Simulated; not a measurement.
**C2H7ClGe: inputs that go wrong**

Aim: try 3 inputs for C2H7ClGe as typed, read how each ends, and find what has to change.

The runs use an electronic-structure code, Gaussian basis; the settings change from run to run.

## 1. The geometry

An earlier PBE0-D4 in a triple-zeta def2 set relaxation fixed the geometry.

SMILES `[CH3][GeH]([CH3])[Cl]`, 11 atoms, charge 0, spin multiplicity 1.

Atoms are counted from 1 here; the program's logs count them from 0.

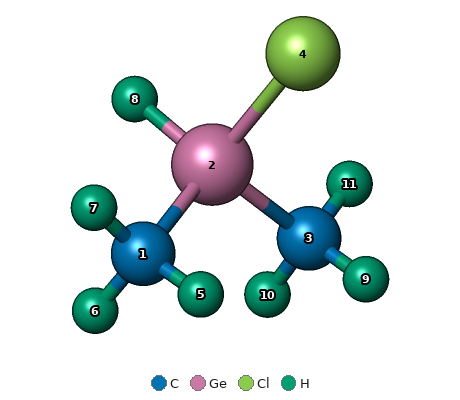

The geometry (carbon blue, germanium pink, chlorine green, hydrogen teal); atoms are numbered from 1 in the order of the file.

## 2. Attempt 1

Input file in.yaml:

```yaml
crystal:
  periodic: [false, false, false]
  atoms:
    - {symbol: C, position_ang: [-0.978708, 1.330943, -0.154887]}
    - {symbol: Ge, position_ang: [-0.433930, -0.532593, -0.095817]}
    - {symbol: C, position_ang: [1.410764, -0.776159, 0.461690]}
    - {symbol: Cl, position_ang: [-0.577263, -1.289602, -2.127890]}
    - {symbol: H, position_ang: [-0.308869, 1.891142, -0.808164]}
    - {symbol: H, position_ang: [-0.941298, 1.763991, 0.846832]}
    - {symbol: H, position_ang: [-1.995774, 1.413322, -0.537949]}
    - {symbol: H, position_ang: [-1.406169, -1.393093, 0.731733]}
    - {symbol: H, position_ang: [2.072641, -0.207080, -0.192023]}
    - {symbol: H, position_ang: [1.540774, -0.427634, 1.488339]}
    - {symbol: H, position_ang: [1.683334, -1.830137, 0.408937]}
basis:
  gaussian: {orbitals: cc-pVTZ-rifit, final_grid: {core_spheres: 5, valence_spheres: 4, degree: 11}}
hamiltonian: {xc: {name: wB97}}
```

Started as:

```bash
$ dft run in.yaml --threads 4 --pin off --events-out ev --progress --plain --max-ram 10444MiB
```

Log:

```text
Functional definition: wB97
  name "wB97"
  cite "Chai & Head-Gordon, J. Chem. Phys. 128, 084106 (2008) doi:10.1063/1.2834918"
  cite "Becke, J. Chem. Phys. 107, 8554 (1997) doi:10.1063/1.475007"
  parameter omega = 0.4/bohr
  parameter cx1 = 1.13116
  parameter cx2 = -2.74915
  parameter cx3 = 12.0900
  parameter cx4 = -5.71642
  parameter css1 = -2.55352
  parameter css2 = 11.8926
  parameter css3 = -26.9452
  parameter css4 = 17.0927
  parameter cos1 = 3.99051
  parameter cos2 = -17.0066
  parameter cos3 = 1.07292
  parameter cos4 = 8.88211
  # The coefficients of nought are those of the uniform gas.
  exchange = spin_sum(e_x_unif_sr(omega)*poly(b97_u_x, 1, cx1, cx2, cx3, cx4)) + exact_x_lr(omega)
  correlation = spin_sum(e_c_pw_same_spin*poly(b97_u_same, 1, css1, css2, css3, css4))
      + integral(e_c_pw_opposite_spin*poly(b97_u_opposite, 1, cos1, cos2, cos3, cos4))
1994 factors; their error is unknown
437 factors; integrals over basis functions are off by at most 2.5e-5 eV
mean field evaluation 1: about -59761.9910 eV, gradient 2.6e1 eV
mean field evaluation 2: about -59762.9523 eV, gradient 1.6e1 eV
mean field evaluation 4: about -59763.4010 eV, gradient 1.7e0 eV
mean field evaluation 8: about -59763.4293 eV, gradient 5.2e-1 eV
mean field -59763.42955315 eV, -2196.2655269706 hartree, gradient 2.9e-5 eV, S^2 0.000000; 0 other end points of the search recorded, 0 dependent functions left out
reference -59763.42954848 eV, -2196.2655267991 hartree; 34, 34 occupied and 626, 626 virtual orbitals, 1994 factors
Total energy: -59763.42954848 eV, -2196.2655267991 hartree
```

Wall time 17 s (4 threads of Arm Neoverse V2, shared host); peak memory 4.9 GiB.

What is wrong: It ended without an error, which proves nothing about the input. The set cc-pVTZ-rifit is made for fitting, not for orbitals. Its energy is that of an unsuitable basis. Fix: name an orbital basis such as cc-pVTZ, and keep the fitting set for the fitting key.

## 3. Attempt 2

Input file in.yaml:

```yaml
crystal:
  periodic: [false, false, false]
  atoms:
    - {symbol: C, position_ang: [-1.086837, 1.291545, -0.108653]}
    - {symbol: Ge, position_ang: [-0.563949, -0.305416, -0.153336]}
    - {symbol: C, position_ang: [1.325229, -0.580789, 0.464221]}
    - {symbol: Cl, position_ang: [-0.485986, -1.238665, -1.979548]}
    - {symbol: H, position_ang: [-0.277965, 1.916868, -0.704760]}
    - {symbol: H, position_ang: [-0.894261, 1.862020, 0.867134]}
    - {symbol: H, position_ang: [-1.833840, 1.240157, -0.490705]}
    - {symbol: H, position_ang: [-1.246647, -1.162431, 0.572557]}
    - {symbol: H, position_ang: [2.191517, -0.046923, -0.189974]}
    - {symbol: H, position_ang: [1.340262, -0.537409, 1.476743]}
    - {symbol: H, position_ang: [1.720803, -1.895742, 0.518290]}
basis:
  gaussian: {orbitals: def2-SVP}
hamiltonian: {xc: {name: PBE1PBE}}
output: {forces: true}
```

The command is unchanged.

Log:

```text
Error: YAML parse error: error: line 17 column 19: hamiltonian.xc: no functional is named "PBE1PBE"; the names, which are not case-sensitive, are SVWN5, SPW92, PBE, PBE0, PBEsol, revPBE, revPBE0, RPBE, rPW86-PBE, HSE06, wPBEh, LC-wPBE, HISS, HF, BLYP, B3LYP, B3LYP5, BHLYP, CAM-B3LYP, r2SCAN, r2SCANh, r2SCAN0, r2SCAN50, B97, wB97, wB97X, wB97X-V, B97M-V, wB97M-V, B2PLYP, B2GP-PLYP, PBE0-DH, PBE-QIDH
  --> <input>:17:19
   |
15 | basis:
16 |   gaussian: {orbitals: def2-SVP}
17 | hamiltonian: {xc: {name: PBE1PBE}}
   |                   ^ hamiltonian.xc: no functional is named "PBE1PBE"; the names, which are not case-sensitive, are SVWN5, SPW92, PBE, PBE0, PBEsol, revPBE, revPBE0, RPBE, rPW86-PBE, HSE06, wPBEh, LC-wPBE, HISS, HF, BLYP, B3LYP, B3LYP5, BHLYP, CAM-B3LYP, r2SCAN, r2SCANh, r2SCAN0, r2SCAN50, B97, wB97, wB97X, wB97X-V, B97M-V, wB97M-V, B2PLYP, B2GP-PLYP, PBE0-DH, PBE-QIDH
18 | output: {forces: true}
   |
```

Wall time 0.05 s (4 threads of Arm Neoverse V2, shared host).

What is wrong: The program refused the input. The method's name isn't one that the program takes here. Its coordinates are also moved off the relaxed structure (shortest distance 0.84 Å, against 1.09 Å), and have to be restored too. Cure: name a functional that the program knows.

## 4. Attempt 3

Input file in.yaml:

```yaml
crystal:
  periodic: [false, false, false]
  atoms:
    - {symbol: C, position_ang: [-0.978708, 1.330943, -0.154887]}
    - {symbol: Ge, position_ang: [-0.433930, -0.532593, -0.095817]}
    - {symbol: C, position_ang: [1.410764, -0.776159, 0.461690]}
    - {symbol: Cl, position_ang: [-0.577263, -1.289602, -2.127890]}
    - {symbol: H, position_ang: [-0.308869, 1.891142, -0.808164]}
    - {symbol: H, position_ang: [-0.941298, 1.763991, 0.846832]}
    - {symbol: H, position_ang: [-1.995774, 1.413322, -0.537949]}
    - {symbol: H, position_ang: [-1.406169, -1.393093, 0.731733]}
    - {symbol: H, position_ang: [2.072641, -0.207080, -0.192023]}
    - {symbol: H, position_ang: [1.540774, -0.427634, 1.488339]}
    - {symbol: H, position_ang: [1.683334, -1.830137, 0.408937]}
basis:
  gaussian: {orbitals: cc-pVDZ}
magnetization: {spin_polarized: true, initial_magnetization: 3}
hamiltonian: {xc: {name: HF}}
correlation: {method: bccd_t, electrons: all, diis_vectors: 4}
accuracy: high
```

Same command.

Log:

```text
Error: a molecule whose nuclei and cores have a total charge of 68 cannot have a net charge of 0 together with 3 unpaired electrons
```

It took 0.05 s on 4 threads of Arm Neoverse V2, shared host.

Diagnosis: The program refused the input. The number of unpaired electrons doesn't fit the electron count. Fix: make charge and initial_magnetization agree: an even electron count takes an even number of unpaired electrons.

## 5. Summary

```tsv
attempt	level	ended	cause	time
1	wB97/cc-pVTZ-rifit	converged	the set cc-pVTZ-rifit is made for fitting, not for orbitals	17 s
2	PBE1PBE/def2-SVP	refused	the method's name isn't one that the program takes here	0.05 s
3	BCCD(T)/cc-pVDZ	refused	the number of unpaired electrons doesn't fit the electron count	0.05 s
```

1 converged, 2 refused. A refusal costs next to no computing time. The dangerous case is the input that converges on a wrong geometry, charge, spin, basis or grid: often only a look at the input shows it.
